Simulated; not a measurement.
## Sensitivity of the G0W0 gap of WO3 (P4/nmm)

A base run on WO3 (P4/nmm), then changed inputs.

Main program and level: unnamed code; G0W0 on LDA, plane waves, PAW.

The database entry behind the starting cell lists a temperature of 1200 K, so it need not match the best structure at ambient conditions.

**1. The starting structure**

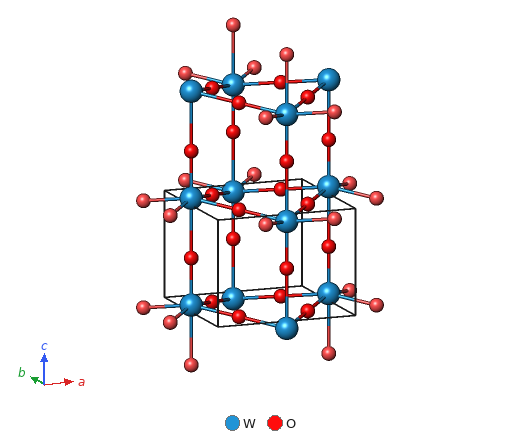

The cell as given, slightly off an axis (tungsten blue, oxygen red). 1×1×2 cells are drawn. Some periodic images of atoms are drawn too.

The cell and positions come from the Crystallography Open Database and are kept as given unless a step says otherwise. Spin-orbit coupling is left out unless a step names it. The default PAW set here is soft_2. Its files were made with PBE.

**2. The base run: 4×4×4 mesh, 163 empty bands, screening to 75 eV**

G0W0 replaces the xc potential by the self-energy, built once from these orbitals. Only a window of levels is corrected, while the sums run over the empty bands that the input names.

File input.yaml:

```yaml
crystal:
  lattice:
    - [5.3031, 0.0, 0.0]
    - [0.0, 5.3031, 0.0]
    - [0.0, 0.0, 3.9348]
  atoms:
    - { symbol: W, position: [0.5, 0.0, 0.9336] }
    - { symbol: W, position: [0.0, 0.5, 0.0664] }
    - { symbol: O, position: [0.25, 0.75, 0.0] }
    - { symbol: O, position: [0.75, 0.75, 0.0] }
    - { symbol: O, position: [0.75, 0.25, 0.0] }
    - { symbol: O, position: [0.25, 0.25, 0.0] }
    - { symbol: O, position: [0.5, 0.0, 0.494] }
    - { symbol: O, position: [0.0, 0.5, 0.506] }
kpoints:
  mp_grid: { grid: [4, 4, 4] }
hamiltonian:
  xc: lda
scf:
  occupations: { method: fixed }
gw:
  n_empty_bands: 163
  ecut_chi: 75
  qp_bands: [v2, c2]
  qp_kpoints: band_edges
  screening: { model: contour_deformation }
```

Command:

```bash
> dft run input.yaml --threads 3 --pin off --max-ram 64512MiB --backend cuda --events-out ev --progress --plain --runs-dir out --devices 1 --max-vram 24GiB  # rebuilt from the run's record
```

Numbers of over 12 decimals in the logs are rounded to 6 here.

The log of the run:

```text
GPUs: using 1 of 1 available (devices: 1).
Engine: dft, x86_64-unknown-linux-gnu
Pseudopotentials: kind: paw
Pseudopotential: W, paw, valence charge 14, recommended cutoff 420 eV (normal), W.paw
Pseudopotential: O, paw, valence charge 6, recommended cutoff 420 eV (normal), O.paw
Functional definition: SPW92
  exchange = slater_x
  correlation = pw_c
device memory: the entry about to start is reckoned to put 1.6 GiB on a device that reports 66.9 GiB free (of which the cap on the GPU budget leaves the run 24.0 GiB)
GPU FFT provider: cuFFT
GPU libraries: cuBLAS 13.8.1, cuFFT 12.4.0, cuSOLVER 12.3.2
Crystal: 8 atoms, lattice volume = 110.658 Å³
Basis set: ecut = 420 eV, 2141 PW (Γ)
Bands: 40, of which v1, the nominal top of the filled ones, is band 32 counted from 1 (31 counted from 0)
Symmetry: 16 space group operations
Space group: P4/nmm (ITA 129), of the structure as read, at distance tolerance 4.8e-5 Å
k-points: 18 of 64
Non-local potential: W, projectors of the file, l = 0: 3, l = 1: 2, l = 2: 2, l = 3: 1
Non-local potential: O, projectors of the file, l = 0: 2, l = 1: 2, l = 2: 1
PAW form: soft (Blöchl's): semilocal exchange-correlation on the pseudo side does not see the compensation charge
PAW frozen core: W, regenerated for the run's functional, and the local potential with it (the file was generated under x = pbe(κ = 0.804, μ = 0.219515), c = pbe(β = 0.066725))
PAW frozen core: O, regenerated for the run's functional, and the local potential with it (the file was generated under x = pbe(κ = 0.804, μ = 0.219515), c = pbe(β = 0.066725))
PAW one-centre angular grid: W, 590 points (default); XC on 64 Gauss nodes
PAW one-centre angular grid: O, 110 points (default); XC on 64 Gauss nodes
Initial density: superposition of atomic densities (neutral atoms: chi_scale 0, normalization atom), corrected by the library's trained network
Initial wavefunctions: pseudopotential atomic-orbital guess
GPU buffer pool allocated for 34992 grid points (all kernels)
GPU transforms: local potential and band sums: pruned to the plane-wave sphere, on 36×36×27
Functional: x = slater, c = lda
SCF iter   1: F=—  HF=-23593.489185 eV  |F-HF|=—  |Δ(HF+E_count)|=         —  Δρ=1.90e-2  dr2=3.90e-1  ethr=1.77e-3  ⟨swp⟩=4.8  Hψ=2593  notcnv=0  defer=98
preconditioner: auto → Resta (q_TF=auto, 2.490 Å⁻¹)  ε∞=5.7  [insulator: Δε(μ)=0.213 eV  Ē_g=11.304 eV  n_scr=30 (ndim 8)  ℏωp=24.5 eV  f_vac=0.199  ε∞_Penn≈5.7]
SCF iter   2: F=—  HF=-23593.414147 eV  |F-HF|=—  |Δ(HF+E_count)|=   7.50e-2  Δρ=7.14e-3  dr2=4.18e-2  ethr=6.09e-4  ⟨swp⟩=2.0  Hψ=1221  notcnv=0  defer=101
SCF iter   3: F=—  HF=-23593.405369 eV  |F-HF|=—  |Δ(HF+E_count)|=   8.78e-3  Δρ=2.26e-3  dr2=3.57e-3  ethr=6.53e-5  ⟨swp⟩=2.0  Hψ=1051  notcnv=0  defer=105
[...]
E_vxc        = -1026.755866  (∫ρ·V_xc dr)
  E_paw        = -17500.461813  (= ΣΔE_a)
  E_vpaw       = -478.638559  (= ΣTr[D̂ρ^β])
  E_aug_tail   = 0.015078  (compensation charges beyond the density's cutoff)
  E_ewald      = -3911.714148
  E_core_change = 1.147835  (= ΣΔE_core)
  E_smearing   = -0.000000  (= −TS)
  E_closure    = 0.000000  (closes the sum)
  Σ components = -23593.404395   (vs F -23593.404395, Δ=0.00e0)
--- Band table (eV; the first three rows and the last of 18) ---
  k-point 0: bands = [... 28 lower, 4.5814, 4.6645, 4.6645, 5.8208, 6.3448, 7.3671, 7.3671, 10.7594, ... 4 higher]
  k-point 1: bands = [... 28 lower, 4.6465, 4.8331, 4.8331, 5.8251, 6.3518, 8.5945, 8.5945, 11.0510, ... 4 higher]
  k-point 2: bands = [... 28 lower, 4.6568, 5.4699, 5.4699, 5.8283, 6.3579, 9.7023, 9.7023, 11.2276, ... 4 higher]
  k-point 17: bands = [... 28 lower, 3.9565, 3.9565, 5.4428, 5.4428, 9.7279, 9.7279, 9.8790, 9.8790, ... 4 higher]
--- G₀W₀: contour deformation, 8 samples at zero and on the imaginary axis and 1 off it, 64 q-points, 163 empty bands' worth ---
  eigenvalues of the whole cell's RPA ε∞ on this k-mesh (on a slab, of 1 + 4πα/V) = 4.7263, 9.3092, 9.3092; static W/v taken at q = 0 is 0.138806
  bands read: the sum over 195 bands ends inside a degenerate multiplet in 11 slots, whose members it reads at an even weight; the widest, k=1: bands 195 to 196 (counted from 1) at 1/2 each
  gw.qp_kpoints: band_edges: 11 of 18 stored k-points solved, in 1 pass; an edge of the gap read off the rows below is read off those points alone
    valence top: of the k-points left out ik 10 came nearest to being solved in a further pass, in band 32 (counted from 1, as in the quasiparticle table): it holds the edge there only if its correction is more favourable than any solved in that band by at least 0.652 eV; those differ by 0.107 eV
    conduction bottom: of the k-points left out ik 12 came nearest to being solved in a further pass, in band 33 (counted from 1, as in the quasiparticle table): it holds the edge there only if its correction is more favourable than any solved in that band by at least 1.685 eV; those differ by 0.237 eV
    ik  band        ε_KS         Σx   Σc(E_QP)       V_xc       Z   E_QP_lin       E_QP  E_QP is
     0    31      4.6645   -25.8222     4.6892   -21.2424  0.6999     4.7734     4.7738  root
     0    32      5.8208   -26.3442     4.8597   -21.6371  0.7044     5.9728     5.9734  root
     0    33      6.3448   -15.5032    -3.8809   -20.5007  0.7779     7.4972     7.4614  root
     0    34      7.3671   -15.5329    -3.8131   -20.5665  0.7676     8.6363     8.5875  root
     1    31      4.8331   -25.5409     4.8336   -20.7294  0.6980     4.8552     4.8552  root
     1    32      5.8251   -26.3592     4.8658   -21.6459  0.7044     5.9771     5.9776  root
     1    33      6.3518   -15.4867    -3.8894   -20.4930  0.7778     7.5047     7.4688  root
     1    34      8.5945   -16.5338    -3.9737   -21.7934  0.7485     9.9448     9.8803  root
[...]
17    31      5.4428   -26.2231     4.8249   -21.4671  0.7057     5.5116     5.5118  root
    17    32      5.4428   -26.2231     4.8249   -21.4671  0.7057     5.5116     5.5118  root
    17    33      9.7279   -17.1731    -4.4307   -22.9577  0.7267    11.1689    11.0818  root
    17    34      9.7279   -17.1731    -4.4307   -22.9577  0.7267    11.1689    11.0818  root
[key lines of the parts left out:]
SCF converged after 8 iterations
Free energy (F): -23593.404395 eV
Fermi energy:    5.828319 eV
```

The job ended after 11 s (1 × NVIDIA H100 80GB HBM3 (shared by 3 runs) with 3 threads of AMD EPYC 7R13 (Zen 3), shared host; peak memory 1.3 GiB).

Reading the cycles: dr2 is the Hartree energy of the density residual (eV), the measure of convergence; HF is the Harris–Foulkes estimate of the energy, which meets the free energy F at convergence.

This step gave:

| Property | Result |
| --- | --- |
| bands summed | 195 |
| RPA ε∞ on this mesh (eigenvalues) | 4.726, 9.309, 9.309 |
| plane waves in the screening matrix | 161 |
| q-points in the mesh | 64 |
| G0W0 gap on the mesh | 1.479 eV |
| k of the valence top | 0, 0, -0.5 |
| k of the conduction bottom | 0, 0, 0 |
| starting gap on the mesh | 0.5165 eV |
| Z at the valence top | 0.7044 |
| Z at the conduction bottom | 0.7779 |
| least direct G0W0 gap on the computed points | 1.488 eV |

The gap on the mesh goes from 0.52 eV to 1.48 eV, a correction of +0.96 eV. Between the two edge states, bare exchange in place of the xc potential would open the gap by 9.71 eV, and correlation takes back 8.75 eV.

**3. Variant: wider window of levels**

Edit input.yaml of step 2 so:

```diff
@@ -21,6 +21,6 @@
 gw:
-  n_empty_bands: 163
-  ecut_chi: 75
-  qp_bands: [v2, c2]
-  qp_kpoints: band_edges
+  n_empty_bands: 251
+  ecut_chi: 100
+  qp_bands: [v6, c4]
+  qp_kpoints: [[0, 0, 0]]
   screening: { model: contour_deformation }
```

The log of the run:

```text
GPUs: using 1 of 1 available (devices: 1).
[...]
GPU FFT provider: cuFFT
GPU libraries: cuBLAS 13.8.1, cuFFT 12.4.0, cuSOLVER 12.3.2
Crystal: 8 atoms, lattice volume = 110.658 Å³
Basis set: ecut = 420 eV, 2141 PW (Γ)
Bands: 40, of which v1, the nominal top of the filled ones, is band 32 counted from 1 (31 counted from 0)
Symmetry: 16 space group operations
[...]
k-points: 18 of 64
[...]
GPU buffer pool allocated for 34992 grid points (all kernels)
[...]
SCF iter   1: F=—  HF=-23593.489185 eV  |F-HF|=—  |Δ(HF+E_count)|=         —  Δρ=1.90e-2  dr2=3.90e-1  ethr=1.77e-3  ⟨swp⟩=4.8  Hψ=2593  notcnv=0  defer=98
[...]
SCF iter   8: F=-23593.404395 eV  HF=-23593.404395 eV  |F-HF|=4.51e-8  |Δ(HF+E_count)|=   1.31e-6  Δρ=5.96e-6  dr2=4.17e-8  ethr=1.56e-10  ⟨swp⟩=9.3  Hψ=2854  notcnv=0
SCF 1 converged in 8 iterations: F = -23593.404395 eV  dr2 = 4.17e-8
[...]
NSCF: frozen V_eff on 18 k-points
[...]
G₀W₀ screening: q 1/18
[... further progress lines ...]
SCF converged after 8 iterations
Free energy (F): -23593.404395 eV
[...]
Internal energy: -23593.404395 eV  (E = F + TS)
E sigma→0 (E₀):  -23593.404395 eV
Fermi energy:    5.828319 eV
[...]
--- Band table (eV; the first three rows and the last of 18) ---
  k-point 0: bands = [... 28 lower, 4.5814, 4.6645, 4.6645, 5.8208, 6.3448, 7.3671, 7.3671, 10.7594, ... 4 higher]
  k-point 1: bands = [... 28 lower, 4.6465, 4.8331, 4.8331, 5.8251, 6.3518, 8.5945, 8.5945, 11.0510, ... 4 higher]
  k-point 2: bands = [... 28 lower, 4.6568, 5.4699, 5.4699, 5.8283, 6.3579, 9.7023, 9.7023, 11.2276, ... 4 higher]
  k-point 17: bands = [... 28 lower, 3.9565, 3.9565, 5.4428, 5.4428, 9.7279, 9.7279, 9.8790, 9.8790, ... 4 higher]
[...]
0    27      4.1648   -25.7772     4.8845   -20.7433  0.6923     4.0146     4.0154  root
     0    28      4.2450   -26.6558     4.7264   -21.8577  0.7038     4.1731     4.1733  root
     0    29      4.5814   -25.4171     4.8446   -20.4754  0.6909     4.4840     4.4843  root
     0    30      4.6645   -25.8222     4.5623   -21.2424  0.6961     4.6470     4.6470  root
     0    31      4.6645   -25.8222     4.5623   -21.2424  0.6961     4.6470     4.6470  root
     0    32      5.8208   -26.3442     4.7303   -21.6371  0.7004     5.8440     5.8440  root
     0    33      6.3448   -15.5032    -4.0256   -20.5007  0.7755     7.3413     7.3167  root
     0    34      7.3671   -15.5329    -3.9408   -20.5665  0.7652     8.4957     8.4599  root
     0    35      7.3671   -15.5329    -3.9408   -20.5665  0.7652     8.4957     8.4599  root
     0    36     10.7594   -16.9141    -4.7823   -22.9568  0.7737    12.0782    12.0198  root
```

The job ended after 18 s (1 × NVIDIA H100 80GB HBM3 (shared by 3 runs) with 3 threads; peak memory 1.4 GiB; 34 s of CPU time).

The G0W0 gap over the points asked for is 1.473 eV.

Absolute levels on the run's own zero. QP, by row:

```tsv
k index	band	KS (eV)	Sigma_x (eV)	Sigma_c (eV)	Vxc (eV)	Z	QP linearised (eV)	QP (eV)	source	doubts
0	27	4.165	-25.78	4.885	-20.74	0.6923	4.015	4.015	root	
0	28	4.245	-26.66	4.726	-21.86	0.7038	4.173	4.173	root	
0	29	4.581	-25.42	4.845	-20.48	0.6909	4.484	4.484	root	
0	30	4.665	-25.82	4.562	-21.24	0.6961	4.647	4.647	root	
0	31	4.665	-25.82	4.562	-21.24	0.6961	4.647	4.647	root	
0	32	5.821	-26.34	4.73	-21.64	0.7004	5.844	5.844	root	
0	33	6.345	-15.5	-4.026	-20.5	0.7755	7.341	7.317	root	
0	34	7.367	-15.53	-3.941	-20.57	0.7652	8.496	8.46	root	
0	35	7.367	-15.53	-3.941	-20.57	0.7652	8.496	8.46	root	
0	36	10.76	-16.91	-4.782	-22.96	0.7737	12.08	12.02	root
```

Against the base:

```tsv
setting	base	variant
empty bands	163	251
screening cutoff (eV)	75	100
levels asked	v2 to c2	v6 to c4
points asked	band edges	[[0, 0, 0]]
```

```tsv
quantity	variant	base
least direct G0W0 gap on the computed points	1.473	1.488
```

**4. Summary of results**

```json
{
 "base": "1.48 eV, 11 s",
 "wider window of levels": "1.47 eV (at Γ alone), 18 s"
}
```

What this shows: Wider window of levels: the direct gap at Γ is 1.47 eV. The variant differs from the base in empty bands, screening cutoff, levels asked and points asked together, so the change can't be laid to one of them. All runs here use a coarse mesh and modest cutoffs; they test settings and are not final values. The 4×4×4 mesh is coarse for this cell (its supercell is 16 Å along the shortest edge). The RPA ε∞ on it, from the LDA start, is 4.73 and 9.31; such meshes misread the long-range screening, most where the gap is narrow. The many-body steps are scalar-relativistic: spin-orbit coupling is not in them.

[Paths, hosts, dates, memory and timing lines, banners, echoed tables and standing remarks are left out of the program output.]

[Logs are printed without paths, hosts, clocks, repeated set-up lines and the standing remarks that a program may print on its own settings, such as how far it seeks lower states.]

[Runs of the session that timed out or met a known fault of the program may be left out.]

[Cells called generated may have been cut or substituted from an entry of the Crystallography Open Database or the Materials Project.]

[Hosts, paths, dates, database ids (printed as entryN), source tags and the programs' standing remarks are cut or masked in the printed files.]
